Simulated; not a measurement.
**Geometry relaxation, with input and output: P**

- system: P (Pmna, 8 atoms in the cell)
- method: DFT r2SCAN, scalar-relativistic, plane waves, PAW, no spin polarisation

The structure derives from a Materials Project entry. It belongs to a series of runs on one base structure; here: mode 1 (-0.1 1/cm) frozen in at 0.15 A; cell and atoms relaxed.

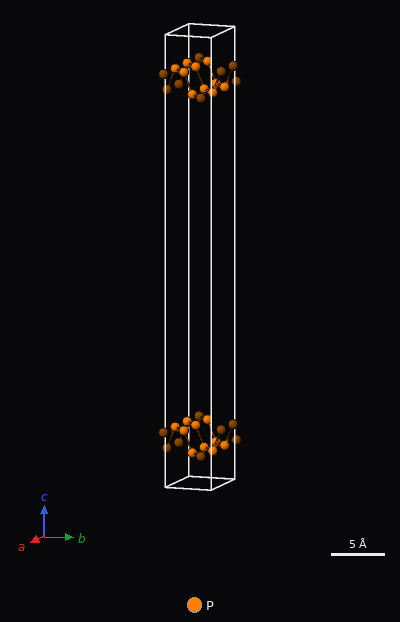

The starting structure (ball-and-stick view of the 2 × 1 repeat of the cell, with the vacuum cut short, seen slightly off an axis; neighbours outside the cell are drawn fainter). An atom can appear more than once, as a periodic image. Near neighbours in the periodic cell (some may lie outside the picture): P has 3 P at 2.21 to 2.25 Å.

Results in brief

```csv
quantity,value
outcome,converged
space group (tolerance 0.01 Å),Pmna (53)
electrons treated,40
free energy,−6073.0384 eV
Fermi energy,−2.915 eV
gap on the k-point mesh,1.10 eV
pressure,0.00 GPa
final volume,1063.54 Å³
largest force (length of the vector) at the end,0.001 eV/Å
final cell,"a = 3.290 Å, b = 4.636 Å, c = 69.717 Å, α = 90.00°, β = 90.00°, γ = 90.00°"
hardware,"2 threads of Arm Neoverse V2, 24 GiB of memory available, shared host"
wall time,92 s (CPU time 3 min)
peak memory,3 GiB
```

Input file
```yaml
crystal:
  lattice:
    - [-3.2904850351, 0.0, 0.0]
    - [0.0, 0.0, -4.636128024]
    - [0.0, -69.7172016541, 0.0]
  atoms:
    - { symbol: P, position: [0.0, 0.4085174214, 0.017088278] }
    - { symbol: P, position: [0.0, 0.4085161622, 0.5127851792] }
    - { symbol: P, position: [0.0, 0.5914825786, 0.482911722] }
    - { symbol: P, position: [0.0, 0.5914838378, 0.9872148208] }
    - { symbol: P, position: [0.5, 0.9085174214, 0.482911722] }
    - { symbol: P, position: [0.5, 0.9085161622, 0.9872148208] }
    - { symbol: P, position: [0.5, 0.0914825786, 0.017088278] }
    - { symbol: P, position: [0.5, 0.0914838378, 0.5127851792] }
basis:
  ecutwfc: 500
kpoints:
  mp_grid: { grid: [8, 6, 1] }
hamiltonian:
  xc: r2scan
scf:
  occupations: { method: gaussian, width: 0.05 }
output:
  forces: true
  stress: true
  eigenvalues: true
relax:
  adjacent_minimum: "off"
  f_tol: 0.008
  max_steps: 80
  cell: { stress_tol: 0.08 }
```

Launched with:
```bash
dft run input.yaml --threads 2 --pin off --max-ram 5120MiB --backend cpu --events-out ev --progress --plain --runs-dir out
```

Log
```
Engine: dft, aarch64-unknown-linux-gnu
Pseudopotentials: kind: paw
Pseudopotential: P, paw, valence charge 5, recommended cutoff 500 eV (meta_gga), P.paw
Functional definition: r2SCAN
  parameter k0 = 0.174
  parameter k1 = 0.065
  parameter a1 = 4.9479
  exchange = r2scan_x(k0 = k0, k1 = k1, a1 = a1)
  correlation = r2scan_c
Crystal: 8 atoms, lattice volume = 1063.544 Å³
Basis set: ecut = 500 eV, 26877 PW (Γ), exchange–correlation on 96×144×2048 points (64 copies of the dense FFT grid, shifted against one another)
Bands: 28, of which v1, the nominal top of the filled ones, is band 20 counted from 1 (19 counted from 0)
Symmetry: 8 space group operations
Space group: Pmna (ITA 53), of the structure as read, at distance tolerance 1.0e-4 Å
k-points: 20 of 48
Non-local potential: P, projectors of the file, l = 0: 2, l = 1: 2, l = 2: 2
PAW form: soft (Blöchl's): semilocal exchange-correlation on the pseudo side does not see the compensation charge
PAW frozen core: P, regenerated for the run's functional (the file was generated under x = pbe(κ = 0.804, μ = 0.2195149727645171), c = pbe(β = 0.06672455060314922))
PAW one-centre angular grid: P, 302 points (default); XC on 160 Gauss nodes
Initial density: superposition of atomic densities (neutral atoms: chi_scale 0, normalization atom), corrected by the library's trained network
Initial wavefunctions: pseudopotential atomic-orbital guess
Functional: x = r2scan, c = r2scan; τ floored in thin density (d = 2e-4 eV/Å³)
SCF iter   1: F=—  HF=-6072.991670 eV  |F-HF|=—  |Δ(HF+E_count)|=         —  Δρ=2.04e-3  dr2=6.71e-2  dr2_τ=6.58e-2  ethr=1.77e-3  ⟨swp⟩=12.7  Hψ=4288  notcnv=0  defer=1
preconditioner: auto → Resta (q_TF=auto, 1.579 Å⁻¹)  ε∞=1.6  [insulator: Δε(μ)=1.078 eV  Ē_g=9.394 eV  σ=0.050 eV  W_gap=1.00  n_scr=68 (ndim 8)  ℏωp=7.2 eV  f_vac=0.805  D(μ)=0.00/eV (n_scr^D=0)  ε∞_Penn≈1.6  vacuum switching on, ρ_ref=6.4e-3 e/Å³]
SCF iter   2: F=—  HF=-6073.036959 eV  |F-HF|=—  |Δ(HF+E_count)|=   4.53e-2  Δρ=9.70e-4  dr2=6.97e-3  dr2_τ=2.34e-4  ethr=1.68e-4  ⟨swp⟩=3.0  Hψ=1233  notcnv=0  defer=68
SCF iter   3: F=—  HF=-6073.037947 eV  |F-HF|=—  |Δ(HF+E_count)|=   9.88e-4  Δρ=3.30e-4  dr2=8.81e-4  dr2_τ=2.80e-5  ethr=1.74e-5  ⟨swp⟩=2.6  Hψ=881  notcnv=0  defer=68
SCF iter   4: F=—  HF=-6073.038281 eV  |F-HF|=—  |Δ(HF+E_count)|=   3.34e-4  Δρ=6.39e-5  dr2=3.74e-5  dr2_τ=1.70e-6  ethr=2.20e-6  ⟨swp⟩=2.2  Hψ=838  notcnv=0  defer=68
SCF iter   5: F=—  HF=-6073.038415 eV  |F-HF|=—  |Δ(HF+E_count)|=   1.33e-4  Δρ=1.19e-5  dr2=2.21e-6  dr2_τ=5.84e-8  ethr=9.35e-8  ⟨swp⟩=2.5  Hψ=1013  notcnv=0  defer=68
SCF iter   6: F=—  HF=-6073.038420 eV  |F-HF|=—  |Δ(HF+E_count)|=   4.99e-6  Δρ=9.05e-6  dr2=1.10e-5  dr2_τ=3.65e-8  ethr=5.52e-9  ⟨swp⟩=3.5  Hψ=1089  notcnv=0  defer=68
SCF iter   7: F=-6073.038419 eV  HF=-6073.038419 eV  |F-HF|=3.27e-8  |Δ(HF+E_count)|=   1.24e-6  Δρ=1.47e-6  dr2=7.64e-8  dr2_τ=6.20e-10  ethr=2.50e-10  ⟨swp⟩=12.8  Hψ=3674  notcnv=0
SCF 1 converged in 7 iterations: F = -6073.038419 eV  dr2 = 7.64e-8
  greatest PAW one-centre occupation: 0.805 electrons in one spin orbital (limit 2), on the P atom at site 6 (counted from 0), in its partial waves of l = 0
relax step   1: F+E_penalty+E_count = -6073.03841857 eV  Δ(F+E_penalty+E_count) = +0.000e0 eV  max|allowed force component| = 5.244e-4 eV/Å  Δτ_max = 0.0000 Å  P = -0.001 GPa  Ω = 1063.544 Å³  (7 SCF iters, dr2 threshold 1.00e-7 eV, accepted)
Initial density: handed on by an earlier stage of this run
Initial wavefunctions: pseudopotential atomic-orbital guess (no wavefunctions were taken with the density)
iter 1 solved again at ethr=2.79e-7 eV; its pass at ethr=3.10e-3 eV (dr2=1.12e-4 eV) is discarded
SCF iter   1: F=—  HF=-6073.038332 eV  |F-HF|=—  |Δ(HF+E_count)|=         —  Δρ=1.49e-6  dr2=7.77e-8  dr2_τ=6.88e-10  ethr=2.79e-7  ⟨swp⟩=4.2  Hψ=6229  notcnv=0
eigensolver tolerance schedule: the retry pair's looser diagonalisation over-reported the residual by 1434.97 of it (diagonalisation noise at 0.15 of the residual, at the tolerance the schedule requests for it); recorded, not acted on — ethr = c·dr2/N_el stays at c = 1.0e-1
preconditioner: auto → Resta (q_TF=auto, 1.579 Å⁻¹)  ε∞=1.6  [insulator: Δε(μ)=1.095 eV  Ē_g=9.401 eV  σ=0.050 eV  W_gap=1.00  n_scr=68 (ndim 8)  ℏωp=7.2 eV  f_vac=0.803  D(μ)=0.00/eV (n_scr^D=0)  ε∞_Penn≈1.6  vacuum switching on, ρ_ref=6.4e-3 e/Å³]
SCF iter   2: F=—  HF=-6073.038419 eV  |F-HF|=—  |Δ(HF+E_count)|=   8.66e-5  Δρ=1.23e-6  dr2=1.39e-7  dr2_τ=7.67e-10  ethr=1.94e-10  ⟨swp⟩=3.5  Hψ=1385  notcnv=0
SCF iter   3: F=—  HF=-6073.038419 eV  |F-HF|=—  |Δ(HF+E_count)|=   3.16e-9  Δρ=6.41e-7  dr2=1.07e-8  dr2_τ=1.27e-10  ethr=1.94e-10  ⟨swp⟩=2.0  Hψ=692  notcnv=0
SCF iter   4: F=—  HF=-6073.038419 eV  |F-HF|=—  |Δ(HF+E_count)|=   2.37e-8  Δρ=1.13e-7  dr2=3.47e-10  dr2_τ=4.75e-11  ethr=2.68e-11  ⟨swp⟩=2.4  Hψ=1003  notcnv=0
SCF iter   5: F=-6073.038419 eV  HF=-6073.038419 eV  |F-HF|=1.66e-10  |Δ(HF+E_count)|=   1.00e-9  Δρ=4.26e-8  dr2=1.76e-11  dr2_τ=1.91e-12  ethr=1.00e-12  ⟨swp⟩=7.5  Hψ=2570  notcnv=0
SCF 2 converged in 5 iterations: F = -6073.038419 eV  dr2 = 1.76e-11
relax step   2: F+E_penalty+E_count = -6073.03841863 eV  Δ(F+E_penalty+E_count) = -5.987e-8 eV  max|allowed force component| = 4.945e-4 eV/Å  Δτ_max = 0.0000 Å  P = -0.000 GPa  Ω = 1063.544 Å³  stress off target by 2.54e-3 GPa  SCF on the basis re-selected at this cell (its energy is not comparable with the rows above)  (5 SCF iters)
```

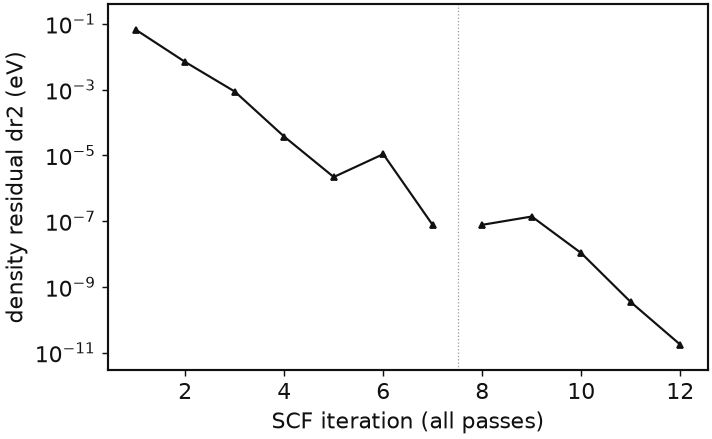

Convergence of the self-consistent field: density residual dr2 against the SCF iteration. The dotted lines part the SCF passes of the relaxation: geometry steps, rejected trials and re-solves on a re-selected basis. The passes take 7 and 5 iterations.

```
basis re-selected at this cell: Δ(F+E_penalty+E_count) = -5.987e-8 eV, ΔP = +0.000 GPa vs the last step (what re-selecting the basis moved, of the pressure what is left beyond the Pulay correction that the steps carried, after the strain that the cell walked since its last selection, with what the two solves' SCF thresholds leave and, on support functions, any second-order correction that the steps lacked; it is no measure of the basis error at this ecutwfc). This SCF's stress stands 2.54e-3 GPa from its target on what of the cell is left free (relax.cell.stress_tol is 8.00e-2 GPa) and its largest allowed force component is 4.95e-4 eV/Å (relax.f_tol is 8.00e-3 eV/Å): within both
SCF converged after 5 iterations
Free energy (F): -6073.038419 eV
Harris-Foulkes:  -6073.038419 eV  (|F-HF|=1.66e-10)
Internal energy: -6073.038419 eV  (E = F + TS)
E sigma→0 (E₀):  -6073.038419 eV
Fermi energy:    -2.914749 eV
--- Per-component energies (eV) ---
  E_band       = -398.434046
  E_kinetic    = 558.458547
  E_local      = -21995.102920  (includes V_loc(G=0)·N_el)
  E_nonlocal   = 266.403962
  E_hartree    = 10664.265780
  E_xc         = -464.535124
  E_vxc        = -518.878465  (∫ρ·V_xc dr)
  E_paw        = -4606.110038  (= ΣΔE_a)
  E_vpaw       = -62.705959  (= ΣTr[D̂ρ^β])
  E_aug_tail   = 0.000004  (compensation charges beyond the density's cutoff)
  E_vtau       = 24.858910  (kinetic-family band-sum trace: ∫τ·v_τ [+ j·A + Jᵃ·Aᵃ] dr)
  E_ewald      = 9504.308107
  E_core_change = -0.726737  (= ΣΔE_core)
  E_smearing   = -0.000000  (= −TS)
  E_closure    = -0.000000  (closes the sum)
  Σ components = -6073.038419   (vs F -6073.038419, Δ=0.00e0)
--- Forces (eV/Å), atoms counted from 1 ---
  atom   1  P      0.00000000     0.00019970     0.00049451
  atom   2  P      0.00000000     0.00020058     0.00034384
  atom   3  P      0.00000000    -0.00019970    -0.00049451
  atom   4  P     -0.00000000    -0.00020058    -0.00034384
  atom   5  P      0.00000000    -0.00019970     0.00049451
  atom   6  P      0.00000000    -0.00020058     0.00034384
  atom   7  P      0.00000000     0.00019970    -0.00049451
  atom   8  P     -0.00000000     0.00020058    -0.00034384
  max |Σ_I F_I| component: 2.78e-17 eV/Å
--- Stress (GPa, compression-positive) ---
        0.001306       0.000000       0.000000
        0.000000      -0.000262       0.000000
        0.000000       0.000000      -0.002543
  P = ⅓ Tr σ = -0.0005 GPa (-0.005 kbar)
--- Band table (eV; the first three rows and the last of 20) ---
  k-point 0: bands = ["-19.3026", "-19.3026", "-16.6990", "-16.6990", "-13.1547", "-13.1547", "-9.4969", "-9.4969", "-8.2738", "-8.2738", "-8.2015", "-8.2015", "-7.1057", "-7.1057", "-5.4422", "-5.4422", "-5.1611", "-5.1611", "-3.4623", "-3.4623", "-2.3672", "-2.3672", "-1.6454", "-1.6454", "-0.5618", "-0.5618", "0.0201", "0.0201"]
  k-point 1: bands = ["-19.1646", "-19.1646", "-16.9094", "-16.9094", "-13.1429", "-13.1429", "-10.1768", "-10.1768", "-7.9243", "-7.9243", "-7.6514", "-7.6514", "-7.0004", "-7.0004", "-5.5485", "-5.5485", "-4.6561", "-4.6561", "-4.3049", "-4.3049", "-1.5875", "-1.5875", "-1.5411", "-1.5411", "-0.8141", "-0.8141", "-0.0242", "-0.0242"]
  k-point 2: bands = ["-18.7656", "-18.7656", "-17.4694", "-17.4694", "-12.8944", "-12.8944", "-11.2865", "-11.2865", "-7.3212", "-7.3212", "-6.7047", "-6.7047", "-6.3493", "-6.3493", "-5.8546", "-5.8546", "-5.4730", "-5.4730", "-4.1144", "-4.1144", "-1.2812", "-1.2812", "-1.1930", "-1.1930", "-0.4714", "-0.4714", "0.0483", "0.0483"]
  k-point 19: bands = ["-15.9606", "-15.9606", "-15.9606", "-15.9606", "-13.8762", "-13.8762", "-13.8762", "-13.8762", "-8.7390", "-8.7390", "-8.7390", "-8.7390", "-8.1740", "-8.1740", "-8.1740", "-8.1740", "-4.6103", "-4.6103", "-4.6103", "-4.6103", "-0.8826", "-0.8826", "-0.8826", "-0.8826", "0.5718", "0.5718", "0.5718", "0.5718"]
--- Relaxed structure (1 steps of the walk, 1 accepted, 1 SCFs on fresh bases) ---
  F+E_penalty+E_count = -6073.03841863 eV   max|allowed force component| = 4.945e-4 eV/Å   (the final SCF, on the basis selected at the relaxed cell)
  cell:  # Å, volume = 1063.5436 Å³
    - [-3.2904850351, 0.0, 0.0]
    - [0.0, 0.0, -4.636128024]
    - [0.0, -69.7172016541, 0.0]
  atoms:
    - { symbol: P, position: [0.0, 0.40851742139999997, 0.017088278] }
    - { symbol: P, position: [0.0, 0.4085161622, 0.5127851792] }
    - { symbol: P, position: [0.0, 0.5914825786, 0.48291172199999993] }
    - { symbol: P, position: [0.0, 0.5914838378, 0.9872148208000001] }
    - { symbol: P, position: [0.5, 0.9085174214, 0.48291172199999993] }
    - { symbol: P, position: [0.5, 0.9085161621999999, 0.9872148208000001] }
    - { symbol: P, position: [0.5, 0.0914825786, 0.017088278] }
    - { symbol: P, position: [0.5, 0.09148383779999998, 0.5127851792] }
```

Trajectory as extended XYZ (Å, eV, eV/Å), 2 frames, from step=1 to step=2
```
8
Lattice="-3.2905 0.0000 0.0000 0.0000 0.0000 -4.6361 0.0000 -69.7172 0.0000" Properties=species:S:1:pos:R:3:forces:R:3 step=1 energy=-6073.03842 pressure_GPa=-0.00
P     0.0000   -1.1913   -1.8939    0.0000   0.0002   0.0005
P     0.0000  -35.7499   -1.8939    0.0000   0.0002   0.0004
P     0.0000  -33.6673   -2.7422    0.0000  -0.0002  -0.0005
P     0.0000  -68.8259   -2.7422    0.0000  -0.0002  -0.0004
P    -1.6452  -33.6673   -4.2120    0.0000  -0.0002   0.0005
P    -1.6452  -68.8259   -4.2120    0.0000  -0.0002   0.0004
P    -1.6452   -1.1913   -0.4241    0.0000   0.0002  -0.0005
P    -1.6452  -35.7499   -0.4241    0.0000   0.0002  -0.0004
8
Lattice="-3.2905 0.0000 0.0000 0.0000 0.0000 -4.6361 0.0000 -69.7172 0.0000" Properties=species:S:1:pos:R:3:forces:R:3 step=2 energy=-6073.03842 pressure_GPa=-0.00
P     0.0000   -1.1913   -1.8939    0.0000   0.0002   0.0005
P     0.0000  -35.7499   -1.8939    0.0000   0.0002   0.0003
P     0.0000  -33.6673   -2.7422    0.0000  -0.0002  -0.0005
P     0.0000  -68.8259   -2.7422    0.0000  -0.0002  -0.0003
P    -1.6452  -33.6673   -4.2120    0.0000  -0.0002   0.0005
P    -1.6452  -68.8259   -4.2120    0.0000  -0.0002   0.0003
P    -1.6452   -1.1913   -0.4241    0.0000   0.0002  -0.0005
P    -1.6452  -35.7499   -0.4241    0.0000   0.0002  -0.0003
```

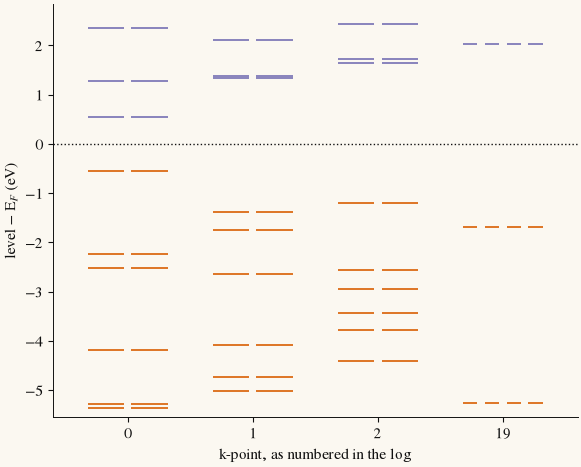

Kohn–Sham levels near the Fermi level (dotted) at the few k-points that the log prints; levels within 0.02 eV of each other stand side by side. Among these points the highest filled and lowest empty levels are 1.10 eV apart, which is the gap on the mesh.
